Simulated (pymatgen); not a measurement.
# MgCr₂O₄: X-ray and neutron lines compared

MgCr₂O₄ (space group Fd3̄m, No. 227), with a = 8.329 Å. Both patterns were computed from this one structure by kinematic theory, for X-rays of 0.8266 Å and neutrons of 1.594 Å (nuclear scattering alone). The axis Q = 4π sin θ/λ doesn’t depend on the wavelength, so lines of the same planes stand at the same place.

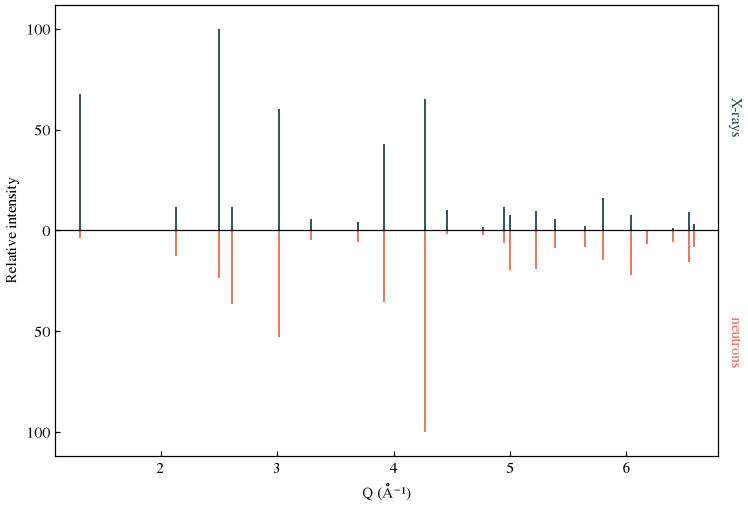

In the range that both cover, (311) (d = 2.511 Å) is the strongest line with X-rays and (440) (d = 1.472 Å) with neutrons. (440) goes from 65 % with X-rays to 100 % with neutrons. (311) goes from 100 % with X-rays to 24 % with neutrons. X-rays scatter from electrons, so Cr with 24 of them outweighs O with 8, and the atoms' scattering falls off towards high Q. Neutrons scatter from nuclei, without such a fall-off, and with scattering lengths that have nothing to do with the number of electrons: 3.6 fm for Cr, 5.4 fm for Mg and 5.8 fm for O. The X-ray pattern was computed with the atoms at rest, the neutron pattern with B factors of 0.8 to 1.3 Å². Both patterns are scaled to their strongest line in the range shown; lines under about 0.5 % are missing.

Wall times of the underlying runs (pymatgen, MgCr2O4), all on 1 thread of AMD EPYC 9R45 (Zen 5), shared host:

| run | wall time |
| --- | --- |
| X-ray powder pattern | 1.2 s |
| neutron powder pattern | 1.3 s |
